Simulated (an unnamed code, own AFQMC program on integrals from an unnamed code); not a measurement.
**ZrB (octet): AFQMC on the coupled-cluster ladder, def2-TZVP**

How near does AFQMC come to the top of the ladder for ZrB (octet)?

Computed with the unnamed code, Gaussian basis, and an in-house AFQMC program on its integrals; all values are calculated. Level: def2-TZVP, frozen cores.

To be run: PBE (unrestricted); CCSD(T) on UHF; r2SCAN (unrestricted); PBE0 (unrestricted); B3LYP (unrestricted); CCSDT(Q) on UHF; wB97M-V (unrestricted); B2PLYP (unrestricted); Phaseless AFQMC, CISD trial on UHF.

### 1 The geometry

The geometry is a PBE0/def2-TZVP stationary point (not a proven minimum) of the parent state, kept for this charge and spin. No spin-orbit coupling is included. Elements past krypton take def2 core potentials.

2 atoms, charge 0, spin multiplicity 8.

Atoms are counted from 1 here; the program's logs count them from 0.

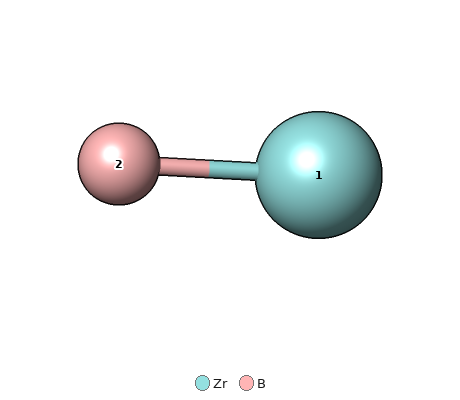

The geometry (zirconium light teal, boron pink); atoms are numbered from 1 in the order of the file.

### 2 PBE (unrestricted)

File in.yaml:

```yaml
crystal:
  periodic: [false, false, false]
  atoms:
    - {symbol: Zr, position_ang: [0.000000, 0.000000, 0.000000]}
    - {symbol: B, position_ang: [0.000000, 0.000000, 2.147200]}
basis:
  gaussian: {orbitals: def2-TZVP}
magnetization: {spin_polarized: true, initial_magnetization: 7}
hamiltonian: {xc: {name: PBE}}
output: {orbitals: {seedname: orbitals}}
```

On the command line:

```
$ dft run in.yaml --threads 1 --pin off --events-out ev --progress --plain --max-ram 5632MiB --backend cpu
```

Log:

```text
Functional definition: PBE
  name "PBE"
  cite "Perdew, Burke & Ernzerhof, Phys. Rev. Lett. 77, 3865 (1996) doi:10.1103/PhysRevLett.77.3865"
  parent pbe
  parameter kappa = 0.804
  parameter beta = 0.06672455060314922
  exchange = pbe_x(kappa = kappa, mu = beta*pi^2/3)
  correlation = pbe_c(beta = beta)
490 factors; their error is unknown
mean field evaluation 1: about -1942.5725 eV, gradient 1.9e1 eV
mean field evaluation 2: about -1929.3994 eV, gradient 3.7e1 eV
mean field evaluation 4: about -1944.7310 eV, gradient 5.9e0 eV
mean field evaluation 8: about -1944.9972 eV, gradient 3.7e-2 eV
mean field evaluation 16: about -1944.9972 eV, gradient 3.1e-5 eV
mean field evaluation 32: about -1944.4584 eV, gradient 2.6e-1 eV
mean field evaluation 64: about -1944.4723 eV, gradient 6.2e-1 eV
mean field evaluation 96: about -1942.6254 eV, gradient 9.4e0 eV
mean field evaluation 128: about -1943.2670 eV, gradient 3.9e-2 eV
mean field -1944.99715922 eV, -71.4773272348 hartree, gradient 1.7e-6 eV, S^2 15.750642; 12 other end points of the search recorded, 0 dependent functions left out
reference -1944.99719982 eV, -71.4773287269 hartree; 12, 5 occupied and 59, 66 virtual orbitals, 490 factors
Total energy: -1944.99719982 eV, -71.4773287269 hartree
```

Run time: 11 s. Hardware: 1 thread of AMD EPYC 7R13 (Zen 3), shared host; peak memory 1.6 GiB.

From the report: ⟨S²⟩ of the determinant 15.751 (pure octet: 15.75).

### 3 CCSD(T) on UHF

in.yaml, as its differences from that of step 2:

```diff
@@ -8,3 +8,2 @@
 magnetization: {spin_polarized: true, initial_magnetization: 7}
-hamiltonian: {xc: {name: PBE}}
-output: {orbitals: {seedname: orbitals}}
+correlation: {method: ccsd_t, electrons: outside_noble_gas, hamiltonian_folder: ham}
```

On the command line:

```
$ dft run in.yaml --threads 1 --pin off --events-out ev --progress --plain --max-ram 16896MiB --backend cuda --devices 0, --max-vram 18GiB
```

Log:

```text
Functional definition: HF
  name "HF"
  cite "Fock, Z. Phys. 61, 126 (1930) doi:10.1007/BF01340294"
  parent pbe
  exchange = exact_x
  correlation = 0
562 factors; integrals over basis functions are off by at most 9.3e-4 eV
mean field evaluation 1: about -1929.2984 eV, gradient 1.0e1 eV
mean field evaluation 2: about -1929.3137 eV, gradient 1.0e1 eV
mean field evaluation 4: about -1930.4664 eV, gradient 1.7e0 eV
mean field evaluation 8: about -1930.5257 eV, gradient 3.2e-3 eV
mean field evaluation 16: about -1930.5612 eV, gradient 4.6e-1 eV
mean field evaluation 32: about -1929.6645 eV, gradient 5.2e0 eV
mean field evaluation 64: about -1930.5257 eV, gradient 1.9e-3 eV
mean field evaluation 96: about -1929.8881 eV, gradient 4.5e0 eV
mean field evaluation 128: about -1930.4664 eV, gradient 4.8e-1 eV
mean field evaluation 160: about -1930.5126 eV, gradient 2.7e-1 eV
mean field evaluation 192: about -1930.6348 eV, gradient 1.9e-1 eV
mean field evaluation 224: about -1930.2882 eV, gradient 4.5e0 eV
mean field evaluation 256: about -1930.4073 eV, gradient 3.7e-1 eV
mean field evaluation 288: about -1930.4443 eV, gradient 1.3e-2 eV
mean field evaluation 320: about -1929.2305 eV, gradient 5.4e0 eV
mean field evaluation 352: about -1930.4440 eV, gradient 5.7e-2 eV
mean field evaluation 384: about -1928.3577 eV, gradient 6.3e0 eV
mean field evaluation 416: about -1928.8762 eV, gradient 1.2e-2 eV
mean field evaluation 448: about -1928.8806 eV, gradient 2.4e-1 eV
mean field evaluation 480: about -1928.9344 eV, gradient 3.2e-3 eV
mean field evaluation 512: about -1928.7803 eV, gradient 5.0e-1 eV
mean field evaluation 544: about -1928.2484 eV, gradient 8.3e-3 eV
mean field evaluation 576: about -1927.8827 eV, gradient 4.9e0 eV
mean field evaluation 608: about -1928.2902 eV, gradient 1.2e0 eV
mean field evaluation 640: about -1926.9673 eV, gradient 2.9e-1 eV
mean field evaluation 672: about -1930.4444 eV, gradient 2.3e-3 eV
mean field evaluation 704: about -1930.3880 eV, gradient 7.6e-4 eV
mean field evaluation 736: about -1929.4103 eV, gradient 2.4e-2 eV
mean field evaluation 768: about -1928.8657 eV, gradient 1.2e0 eV
mean field evaluation 800: about -1928.9340 eV, gradient 6.2e-2 eV
mean field evaluation 832: about -1928.8777 eV, gradient 2.8e0 eV
mean field evaluation 864: about -1928.0880 eV, gradient 4.1e-3 eV
mean field evaluation 896: about -1928.0814 eV, gradient 2.1e-2 eV
mean field evaluation 928: about -1928.6911 eV, gradient 9.6e-2 eV
mean field evaluation 960: about -1929.0562 eV, gradient 2.3e0 eV
mean field evaluation 992: about -1927.3786 eV, gradient 9.2e-3 eV
mean field evaluation 1024: about -1929.4019 eV, gradient 3.2e-1 eV
mean field evaluation 1056: about -1928.6562 eV, gradient 1.4e-3 eV
mean field evaluation 1088: about -1930.3880 eV, gradient 1.7e-2 eV
mean field evaluation 1120: about -1927.4821 eV, gradient 9.1e0 eV
mean field evaluation 1152: about -1928.2486 eV, gradient 1.9e-1 eV
mean field evaluation 1184: about -1927.3787 eV, gradient 7.7e-4 eV
mean field evaluation 1216: about -1928.9344 eV, gradient 1.1e-3 eV
mean field evaluation 1248: about -1928.9344 eV, gradient 8.4e-5 eV
mean field evaluation 1280: about -1930.3321 eV, gradient 9.0e-1 eV
mean field evaluation 1312: about -1930.2451 eV, gradient 1.2e-2 eV
mean field evaluation 1344: about -1930.5256 eV, gradient 2.2e-2 eV
mean field evaluation 1376: about -1928.9344 eV, gradient 9.9e-4 eV
mean field -1930.62690983 eV, -70.9492303103 hartree, gradient 2.2e-6 eV, S^2 15.754318; 34 other end points of the search recorded, 0 dependent functions left out
determinant -1930.62690983 eV, -70.9492303103 hartree, with singles and doubles -1932.47396446 eV, -71.0171083161 hartree
determinant -1930.52565354 eV, -70.9455092104 hartree, with singles and doubles -1932.50323983 eV, -71.0181841660 hartree
determinant -1930.44439533 eV, -70.9425230263 hartree, with singles and doubles -1932.21496668 eV, -71.0075903231 hartree
determinant -1930.38801203 eV, -70.9404509781 hartree, with singles and doubles -1932.20738412 eV, -71.0073116693 hartree
determinant -1930.24513163 eV, -70.9352002204 hartree, with singles and doubles -1931.89730299 eV, -70.9959163978 hartree
determinant -1929.41032552 eV, -70.9045216617 hartree, with singles and doubles -1931.26202909 eV, -70.9725705126 hartree
determinant -1928.93439655 eV, -70.8870315945 hartree, with singles and doubles -1930.80589195 eV, -70.9558077819 hartree
determinant -1928.87620435 eV, -70.8848930706 hartree, with singles and doubles -1930.66300977 eV, -70.9505569588 hartree
determinant -1928.69133865 eV, -70.8780993813 hartree, with singles and doubles -1930.47025767 eV, -70.9434734498 hartree
determinant -1928.65616974 eV, -70.8768069477 hartree, with singles and doubles -1930.38947978 eV, -70.9405049170 hartree
determinant -1928.24839645 eV, -70.8618215559 hartree, with singles and doubles -1930.02284565 eV, -70.9270313611 hartree
determinant -1928.08795720 eV, -70.8559255221 hartree, with singles and doubles -1930.03456594 eV, -70.9274620741 hartree
determinant -1928.08146947 eV, -70.8556871025 hartree, with singles and doubles -1930.03375147 eV, -70.9274321425 hartree
determinant -1927.37865250 eV, -70.8298590552 hartree, with singles and doubles -1929.09954872 eV, -70.8931008248 hartree
determinant -1930.62690983 eV, -70.9492303103 hartree, with singles and doubles -1932.49692337 eV, -71.0179520405 hartree
determinant -1930.52565354 eV, -70.9455092104 hartree, with singles and doubles -1932.51472784 eV, -71.0186063427 hartree
determinant -1930.44439533 eV, -70.9425230263 hartree, with singles and doubles -1932.23354030 eV, -71.0082728911 hartree
determinant -1930.38801203 eV, -70.9404509781 hartree, with singles and doubles -1932.22659739 eV, -71.0080177439 hartree
5 core orbitals not correlated: weight in the atoms' cores, before any rotation towards them, 0.993 or more for the frozen orbitals, at most 0.005 for the correlated occupied ones
reference -1930.52565354 eV, -70.9455092104 hartree; 7, 0 occupied and 59, 66 virtual orbitals, 562 factors
second order -1.54268407 eV of doubles, -0.00000000 eV of singles
cycle   1  -1.98907401 eV  change    3.0e-7 eV  update   2.2e-6
perturbative correction -0.07170066 eV, -0.0026349506 hartree
Total energy: -1932.58642821 eV, -71.0212412825 hartree
```

It took 26 s on 1 × NVIDIA H100 80GB HBM3 with 1 thread of AMD EPYC 7R13 (Zen 3), shared host; peak host memory 1.6 GiB.

From the report: ⟨S²⟩ of the determinant 15.754 (pure octet: 15.75); correlation -2.0608 eV; T1 0.026; largest double amplitude 0.08.

This run also writes the integrals to the folder ham.

### 4 r2SCAN (unrestricted)

in.yaml, as its differences from that of step 3:

```diff
@@ -8,2 +8,2 @@
 magnetization: {spin_polarized: true, initial_magnetization: 7}
-correlation: {method: ccsd_t, electrons: outside_noble_gas, hamiltonian_folder: ham}
+hamiltonian: {xc: {name: r2SCAN}}
```

On the command line:

```
$ dft run in.yaml --threads 1 --pin off --events-out ev --progress --plain --max-ram 5632MiB --backend cpu
```

Log:

```text
Functional definition: r2SCAN
  name "r2SCAN"
  cite "Furness, Kaplan, Ning, Perdew & Sun, J. Phys. Chem. Lett. 11, 8208 (2020) doi:10.1021/acs.jpclett.0c02405"
  cite "Furness, Kaplan, Ning, Perdew & Sun, J. Phys. Chem. Lett. 11, 9248 (2020) doi:10.1021/acs.jpclett.0c03077"
  parent r2scan
  parameter k0 = 0.174
  parameter k1 = 0.065
  parameter a1 = 4.9479
  exchange = r2scan_x(k0 = k0, k1 = k1, a1 = a1)
  correlation = r2scan_c
490 factors; their error is unknown
mean field evaluation 1: about -1944.6131 eV, gradient 1.7e1 eV
mean field evaluation 2: about -1934.8848 eV, gradient 3.2e1 eV
mean field evaluation 4: about -1946.3883 eV, gradient 4.6e0 eV
mean field evaluation 8: about -1946.5435 eV, gradient 6.1e-2 eV
mean field evaluation 16: about -1946.5525 eV, gradient 4.6e-1 eV
mean field evaluation 32: about -1944.6131 eV, gradient 1.7e1 eV
mean field evaluation 64: about -1946.1033 eV, gradient 4.9e-2 eV
mean field evaluation 96: about -1945.8997 eV, gradient 5.0e0 eV
mean field -1946.55473767 eV, -71.5345671870 hartree, gradient 1.8e-5 eV, S^2 15.751527; 17 other end points of the search recorded, 0 dependent functions left out
reference -1946.55475794 eV, -71.5345679319 hartree; 12, 5 occupied and 59, 66 virtual orbitals, 490 factors
Total energy: -1946.55475794 eV, -71.5345679319 hartree
```

Run time: 22 s. Hardware: 1 thread of AMD EPYC 7R13 (Zen 3), shared host; peak memory 1.6 GiB.

From the report: ⟨S²⟩ of the determinant 15.752 (pure octet: 15.75).

### 5 PBE0 (unrestricted)

in.yaml, as its differences from that of step 4:

```diff
@@ -8,2 +8,3 @@
 magnetization: {spin_polarized: true, initial_magnetization: 7}
-hamiltonian: {xc: {name: r2SCAN}}
+hamiltonian: {xc: {name: PBE0}}
+output: {orbitals: {seedname: orbitals}}
```

Same command.

Log:

```text
Functional definition: PBE0
  name "PBE0"
  cite "Adamo & Barone, J. Chem. Phys. 110, 6158 (1999) doi:10.1063/1.478522"
  cite "Perdew, Burke & Ernzerhof, Phys. Rev. Lett. 77, 3865 (1996) doi:10.1103/PhysRevLett.77.3865"
  parent pbe
  parameter a = 0.25
  parameter kappa = 0.804
  parameter beta = 0.06672455060314922
  exchange = (1 - a)*pbe_x(kappa = kappa, mu = beta*pi^2/3) + a*exact_x
  correlation = pbe_c(beta = beta)
568 factors; their error is unknown
mean field evaluation 1: about -1943.1018 eV, gradient 1.5e1 eV
mean field evaluation 2: about -1942.4388 eV, gradient 1.8e1 eV
mean field evaluation 4: about -1944.5788 eV, gradient 1.1e0 eV
mean field evaluation 8: about -1944.6138 eV, gradient 7.5e-2 eV
mean field evaluation 16: about -1944.6139 eV, gradient 5.8e-5 eV
mean field evaluation 32: about -1944.4450 eV, gradient 2.6e0 eV
mean field -1944.61386892 eV, -71.4632415763 hartree, gradient 5.4e-6 eV, S^2 15.751131; 2 other end points of the search recorded, 0 dependent functions left out
reference -1944.61389933 eV, -71.4632426936 hartree; 12, 5 occupied and 59, 66 virtual orbitals, 568 factors
Total energy: -1944.61389933 eV, -71.4632426936 hartree
```

It took 4.5 s on 1 thread of AMD EPYC 7R13 (Zen 3), shared host; peak memory 1.6 GiB.

From the report: ⟨S²⟩ of the determinant 15.751 (pure octet: 15.75).

### 6 B3LYP (unrestricted)

in.yaml, as its differences from that of step 5:

```diff
@@ -8,3 +8,2 @@
 magnetization: {spin_polarized: true, initial_magnetization: 7}
-hamiltonian: {xc: {name: PBE0}}
-output: {orbitals: {seedname: orbitals}}
+hamiltonian: {xc: {name: B3LYP}}
```

The command is unchanged.

Log:

```text
Functional definition: B3LYP
  name "B3LYP"
  cite "Stephens, Devlin, Chabalowski & Frisch, J. Phys. Chem. 98, 11623 (1994) doi:10.1021/j100096a001"
  cite "Becke, Phys. Rev. A 38, 3098 (1988) doi:10.1103/PhysRevA.38.3098"
  cite "Lee, Yang & Parr, Phys. Rev. B 37, 785 (1988) doi:10.1103/PhysRevB.37.785"
  cite "Vosko, Wilk & Nusair, Can. J. Phys. 58, 1200 (1980) doi:10.1139/p80-159"
  parameter a0 = 0.2
  parameter ax = 0.72
  parameter ac = 0.81
  exchange = (1 - a0 - ax)*slater_x + ax*b88_x + a0*exact_x
  correlation = (1 - ac)*vwn_rpa_c + ac*lyp_c
524 factors; their error is unknown
mean field evaluation 1: about -1944.1005 eV, gradient 1.6e1 eV
mean field evaluation 2: about -1942.9368 eV, gradient 2.1e1 eV
mean field evaluation 4: about -1945.7573 eV, gradient 1.3e0 eV
mean field evaluation 8: about -1945.7903 eV, gradient 1.7e-2 eV
mean field evaluation 16: about -1945.7882 eV, gradient 4.0e-1 eV
mean field evaluation 32: about -1945.7906 eV, gradient 8.8e-6 eV
mean field -1945.79059401 eV, -71.5064854256 hartree, gradient 8.8e-6 eV, S^2 15.750610; 8 other end points of the search recorded, 0 dependent functions left out
reference -1945.79081035 eV, -71.5064933761 hartree; 12, 5 occupied and 59, 66 virtual orbitals, 524 factors
Total energy: -1945.79081035 eV, -71.5064933761 hartree
```

Wall time 8 s (1 thread of AMD EPYC 7R13 (Zen 3), shared host); peak memory 1.6 GiB.

From the report: ⟨S²⟩ of the determinant 15.751 (pure octet: 15.75).

(Part 1 of 2 ends here.)
